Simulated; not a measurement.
# C₃H₇ radical (SMILES [CH2]CC): the energy over two coordinates, part 3 of 3

Gaussian basis.

### Step 14. C3–C2–H6 = 122.0°, H4–C1–C2–C3 = 24.6°

ccsdt-tzvpp/in.yaml reads:

```yaml
crystal:
  periodic: [false, false, false]
  atoms:
    - {symbol: C, position_ang: [-1.109281, 0.424494, -0.728155]}
    - {symbol: C, position_ang: [0.269426, 0.479179, -0.191573]}
    - {symbol: C, position_ang: [0.863145, -0.909207, -0.374112]}
    - {symbol: H, position_ang: [-1.648127, -0.514348, -0.777030]}
    - {symbol: H, position_ang: [-1.562640, 1.292561, -1.190291]}
    - {symbol: H, position_ang: [0.268370, 0.988015, 0.780838]}
    - {symbol: H, position_ang: [0.894537, 1.118630, -0.837172]}
    - {symbol: H, position_ang: [1.914418, -0.935516, -0.079568]}
    - {symbol: H, position_ang: [0.325488, -1.646225, 0.227190]}
    - {symbol: H, position_ang: [0.801117, -1.224884, -1.418975]}
basis:
  gaussian: {orbitals: def2-TZVPP}
magnetization: {spin_polarized: true, initial_magnetization: 1}
correlation: {method: ccsd_t}
scf: {omitted_lower_state_checks: [cluster_reference]}
```

The log of the run, cut to the lines that bear on the results:

```text
Functional definition: HF
  name "HF"
  cite "Fock, Z. Phys. 61, 126 (1930) doi:10.1007/BF01340294"
  parent pbe
[...]
1096 factors; integrals over basis functions are off by at most 1.0e-3 eV
[...]
mean field -3201.97998032 eV, -117.6705938969 hartree, gradient 2.6e-6 eV, S^2 0.763339; 0 other end points of the search recorded, 0 dependent functions left out
[...]
reference -3201.97998032 eV, -117.6705938969 hartree; 10, 9 occupied and 178, 179 virtual orbitals, 1096 factors
second order -13.72140551 eV of doubles, -0.00000000 eV of singles
cycle   1  -14.47198864 eV  change   -7.5e-1 eV  update   6.9e-2
[...]
cycle   9  -14.87489097 eV  change    1.2e-5 eV  update   2.1e-5
perturbative correction -0.53016514 eV, -0.0194832096 hartree
Total energy: -3217.38503644 eV, -118.2367192672 hartree
Checks for a lower state left out: cluster_reference
```

It took 52 s on 4 threads, shared host; peak memory 5.6 GiB.

### Step 15. C3–C2–H6 = 122.0°, H4–C1–C2–C3 = 84.6°

ccsdt-tzvpp/in.yaml reads:

```yaml
crystal:
  periodic: [false, false, false]
  atoms:
    - {symbol: C, position_ang: [-1.109281, 0.424494, -0.728155]}
    - {symbol: C, position_ang: [0.269426, 0.479179, -0.191573]}
    - {symbol: C, position_ang: [1.199012, 0.126609, -1.342660]}
    - {symbol: H, position_ang: [-1.648127, -0.514348, -0.777030]}
    - {symbol: H, position_ang: [-1.562640, 1.292561, -1.190291]}
    - {symbol: H, position_ang: [0.312694, -0.044151, 0.772144]}
    - {symbol: H, position_ang: [0.533727, 1.522664, 0.048725]}
    - {symbol: H, position_ang: [2.247455, 0.225918, -1.053645]}
    - {symbol: H, position_ang: [1.036416, -0.901343, -1.675396]}
    - {symbol: H, position_ang: [1.024994, 0.783712, -2.198915]}
basis:
  gaussian: {orbitals: def2-TZVPP}
magnetization: {spin_polarized: true, initial_magnetization: 1}
correlation: {method: ccsd_t}
scf: {omitted_lower_state_checks: [cluster_reference]}
```

The log of the run, cut to the lines that bear on the results:

```text
[... 4 set-up lines as earlier in the session ...]
[...]
1096 factors; integrals over basis functions are off by at most 9.1e-4 eV
[...]
mean field -3201.98166380 eV, -117.6706557635 hartree, gradient 2.2e-6 eV, S^2 0.763290; 0 other end points of the search recorded, 0 dependent functions left out
[...]
reference -3201.98166380 eV, -117.6706557635 hartree; 10, 9 occupied and 178, 179 virtual orbitals, 1096 factors
second order -13.72060074 eV of doubles, -0.00000000 eV of singles
cycle   1  -14.46890982 eV  change   -7.5e-1 eV  update   7.0e-2
[...]
cycle  10  -14.87313849 eV  change    2.0e-6 eV  update   1.0e-5
perturbative correction -0.53078928 eV, -0.0195061464 hartree
Total energy: -3217.38559157 eV, -118.2367396679 hartree
Checks for a lower state left out: cluster_reference
```

It took 55 s on 4 threads, shared host; peak memory 5.6 GiB.

### Step 16. C3–C2–H6 = 122.0°, H4–C1–C2–C3 = 144.6°

ccsdt-tzvpp/in.yaml reads:

```yaml
crystal:
  periodic: [false, false, false]
  atoms:
    - {symbol: C, position_ang: [-1.109281, 0.424494, -0.728155]}
    - {symbol: C, position_ang: [0.269426, 0.479179, -0.191573]}
    - {symbol: C, position_ang: [1.010834, 1.531080, -1.002287]}
    - {symbol: H, position_ang: [-1.648127, -0.514348, -0.777030]}
    - {symbol: H, position_ang: [-1.562640, 1.292561, -1.190291]}
    - {symbol: H, position_ang: [0.658561, -0.539310, -0.066069]}
    - {symbol: H, position_ang: [0.254840, 0.896947, 0.829072]}
    - {symbol: H, position_ang: [2.018254, 1.696769, -0.614634]}
    - {symbol: H, position_ang: [1.097209, 1.228696, -2.048680]}
    - {symbol: H, position_ang: [0.481512, 2.487308, -0.976101]}
basis:
  gaussian: {orbitals: def2-TZVPP}
magnetization: {spin_polarized: true, initial_magnetization: 1}
correlation: {method: ccsd_t}
scf: {omitted_lower_state_checks: [cluster_reference]}
```

The log of the run, cut to the lines that bear on the results:

```text
[... 4 set-up lines as earlier in the session ...]
[...]
1096 factors; integrals over basis functions are off by at most 1.0e-3 eV
[...]
mean field -3201.99742220 eV, -117.6712348741 hartree, gradient 2.2e-6 eV, S^2 0.763791; 0 other end points of the search recorded, 0 dependent functions left out
[...]
reference -3201.99742220 eV, -117.6712348741 hartree; 10, 9 occupied and 178, 179 virtual orbitals, 1096 factors
second order -13.72983342 eV of doubles, -0.00000000 eV of singles
cycle   1  -14.47738808 eV  change   -7.5e-1 eV  update   7.0e-2
[...]
cycle   9  -14.88248853 eV  change    1.6e-5 eV  update   2.4e-5
perturbative correction -0.53227850 eV, -0.0195608742 hartree
Total energy: -3217.41218923 eV, -118.2377171141 hartree
Checks for a lower state left out: cluster_reference
```

Wall time 60 s (4 threads, shared host); peak memory 5.6 GiB.

### Step 17. C3–C2–H6 = 134.0°, H4–C1–C2–C3 = 24.6°

ccsdt-tzvpp/in.yaml reads:

```yaml
crystal:
  periodic: [false, false, false]
  atoms:
    - {symbol: C, position_ang: [-1.109281, 0.424494, -0.728155]}
    - {symbol: C, position_ang: [0.269426, 0.479179, -0.191573]}
    - {symbol: C, position_ang: [0.690127, -0.958739, -0.453949]}
    - {symbol: H, position_ang: [-1.648127, -0.514348, -0.777030]}
    - {symbol: H, position_ang: [-1.562640, 1.292561, -1.190291]}
    - {symbol: H, position_ang: [0.298277, 1.133344, 0.689185]}
    - {symbol: H, position_ang: [0.933558, 0.970479, -0.922334]}
    - {symbol: H, position_ang: [1.749335, -1.110733, -0.235778]}
    - {symbol: H, position_ang: [0.115195, -1.652933, 0.163613]}
    - {symbol: H, position_ang: [0.522575, -1.228717, -1.500026]}
basis:
  gaussian: {orbitals: def2-TZVPP}
magnetization: {spin_polarized: true, initial_magnetization: 1}
correlation: {method: ccsd_t}
scf: {omitted_lower_state_checks: [cluster_reference]}
```

The log of the run, cut to the lines that bear on the results:

```text
[... 4 set-up lines as earlier in the session ...]
[...]
1095 factors; integrals over basis functions are off by at most 9.3e-4 eV
[...]
mean field -3201.41340390 eV, -117.6497725974 hartree, gradient 1.5e-6 eV, S^2 0.763594; 0 other end points of the search recorded, 0 dependent functions left out
[...]
reference -3201.41340390 eV, -117.6497725974 hartree; 10, 9 occupied and 178, 179 virtual orbitals, 1095 factors
second order -13.80263410 eV of doubles, -0.00000000 eV of singles
cycle   1  -14.53760028 eV  change   -7.3e-1 eV  update   7.0e-2
[...]
cycle  10  -14.94447548 eV  change    2.6e-6 eV  update   1.1e-5
perturbative correction -0.53899460 eV, -0.0198076861 hartree
Total energy: -3216.89687398 eV, -118.2187796276 hartree
Checks for a lower state left out: cluster_reference
```

Wall time 58 s (4 threads, shared host); peak memory 5.6 GiB.

### Step 18. C3–C2–H6 = 134.0°, H4–C1–C2–C3 = 84.6°

ccsdt-tzvpp/in.yaml reads:

```yaml
crystal:
  periodic: [false, false, false]
  atoms:
    - {symbol: C, position_ang: [-1.109281, 0.424494, -0.728155]}
    - {symbol: C, position_ang: [0.269426, 0.479179, -0.191573]}
    - {symbol: C, position_ang: [1.036144, 0.108379, -1.451767]}
    - {symbol: H, position_ang: [-1.648127, -0.514348, -0.777030]}
    - {symbol: H, position_ang: [-1.562640, 1.292561, -1.190291]}
    - {symbol: H, position_ang: [0.279099, 0.111819, 0.842570]}
    - {symbol: H, position_ang: [0.597015, 1.529521, -0.114589]}
    - {symbol: H, position_ang: [2.113952, 0.208471, -1.307077]}
    - {symbol: H, position_ang: [0.829306, -0.923477, -1.745580]}
    - {symbol: H, position_ang: [0.749803, 0.754397, -2.285980]}
basis:
  gaussian: {orbitals: def2-TZVPP}
magnetization: {spin_polarized: true, initial_magnetization: 1}
correlation: {method: ccsd_t}
scf: {omitted_lower_state_checks: [cluster_reference]}
```

The log of the run, cut to the lines that bear on the results:

```text
[... 4 set-up lines as earlier in the session ...]
[...]
1096 factors; integrals over basis functions are off by at most 9.6e-4 eV
[...]
mean field -3201.43349049 eV, -117.6505107658 hartree, gradient 3.0e-6 eV, S^2 0.763574; 0 other end points of the search recorded, 0 dependent functions left out
[...]
reference -3201.43349049 eV, -117.6505107658 hartree; 10, 9 occupied and 178, 179 virtual orbitals, 1096 factors
second order -13.80366411 eV of doubles, -0.00000000 eV of singles
cycle   1  -14.53488325 eV  change   -7.3e-1 eV  update   7.0e-2
[...]
cycle  10  -14.94345709 eV  change    1.3e-6 eV  update   1.2e-5
perturbative correction -0.54011597 eV, -0.0198488959 hartree
Total energy: -3216.91706355 eV, -118.2195215809 hartree
Checks for a lower state left out: cluster_reference
```

It took 67 s on 4 threads, shared host; peak memory 5.6 GiB.

### Step 19. C3–C2–H6 = 134.0°, H4–C1–C2–C3 = 144.6°

ccsdt-tzvpp/in.yaml reads:

```yaml
crystal:
  periodic: [false, false, false]
  atoms:
    - {symbol: C, position_ang: [-1.109281, 0.424494, -0.728155]}
    - {symbol: C, position_ang: [0.269426, 0.479179, -0.191573]}
    - {symbol: C, position_ang: [0.842279, 1.555295, -1.101108]}
    - {symbol: H, position_ang: [-1.648127, -0.514348, -0.777030]}
    - {symbol: H, position_ang: [-1.562640, 1.292561, -1.190291]}
    - {symbol: H, position_ang: [0.595059, -0.528668, 0.096010]}
    - {symbol: H, position_ang: [0.279108, 1.051954, 0.750921]}
    - {symbol: H, position_ang: [1.847909, 1.846531, -0.790444]}
    - {symbol: H, position_ang: [0.896320, 1.205176, -2.134709]}
    - {symbol: H, position_ang: [0.215802, 2.451154, -1.086832]}
basis:
  gaussian: {orbitals: def2-TZVPP}
magnetization: {spin_polarized: true, initial_magnetization: 1}
correlation: {method: ccsd_t}
scf: {omitted_lower_state_checks: [cluster_reference]}
```

The log of the run, cut to the lines that bear on the results:

```text
[... 4 set-up lines as earlier in the session ...]
[...]
1095 factors; integrals over basis functions are off by at most 9.9e-4 eV
[...]
mean field -3201.43946732 eV, -117.6507304104 hartree, gradient 2.9e-6 eV, S^2 0.764319; 0 other end points of the search recorded, 0 dependent functions left out
[...]
reference -3201.43946732 eV, -117.6507304104 hartree; 10, 9 occupied and 178, 179 virtual orbitals, 1095 factors
second order -13.82062911 eV of doubles, -0.00000000 eV of singles
cycle   1  -14.54970688 eV  change   -7.3e-1 eV  update   7.1e-2
[...]
cycle  10  -14.96027923 eV  change    2.9e-6 eV  update   1.2e-5
perturbative correction -0.54302667 eV, -0.0199558622 hartree
Total energy: -3216.94277323 eV, -118.2204663940 hartree
Checks for a lower state left out: cluster_reference
```

Wall time 60 s (4 threads, shared host); peak memory 5.6 GiB.

### Step 20. The surface

CCSD(T) less its value at the minimum (kcal/mol); rows: angle C3–C2–H6, columns: dihedral angle H4–C1–C2–C3.

```tsv
° / °	24.6	84.6	144.6
86.0	13.0	14.3	14.5
98.0	3.3	3.7	4.0
110.0	0.4	0.5	0.3
122.0	4.3	4.3	3.7
134.0	15.5	15.1	14.5
```

PBE-D4 less CCSD(T), both from the minimum (kcal/mol); rows: angle C3–C2–H6, columns: dihedral angle H4–C1–C2–C3.

```tsv
° / °	24.6	84.6	144.6
86.0	-1.4	-0.9	-1.0
98.0	-0.5	-0.2	-0.3
110.0	0.0	0.1	0.0
122.0	0.1	0.0	-0.1
134.0	-0.3	-0.6	-0.6
```

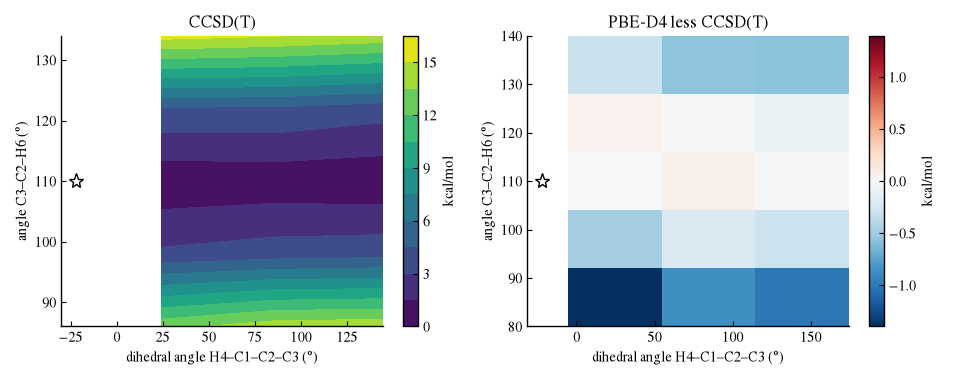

The CCSD(T) surface and one method's error on it; the star marks the minimum.

Miss and cost, level by level (times from a shared host):

```tsv
method	RMS deviation from CCSD(T) (kcal/mol)	mean time a point
PBE-D4	0.6	1.8 s
r2SCAN-D4	0.2	2.8 s
PBE0-D4	0.2	2.1 s
Hartree-Fock	1.5	part of the CCSD(T) run
MP2	0.1	part of the CCSD(T) run
CCSD	0.2	part of the CCSD(T) run
CCSD(T)	0	56 s
```

The best functional, r2SCAN-D4, misses by 0.2 kcal/mol and takes 2.8 s a point, against 56 s for CCSD(T).

### Step 21. Outcome

This closing draws on all 3 parts.

| quantity | value |
| --- | --- |
| points | 15 |
| lowest grid point, CCSD(T) | 0.3 kcal/mol at 110.0°, 144.6° |
| highest grid point | 15.5 kcal/mol |
| RMS deviation from CCSD(T) | PBE-D4 0.6, r2SCAN-D4 0.2, PBE0-D4 0.2, Hartree-Fock 1.5, MP2 0.1, CCSD 0.2 kcal/mol |
| largest T1 diagnostic | 0.011 |

Over the grid MP2 stays nearest to CCSD(T) and Hartree-Fock strays most.
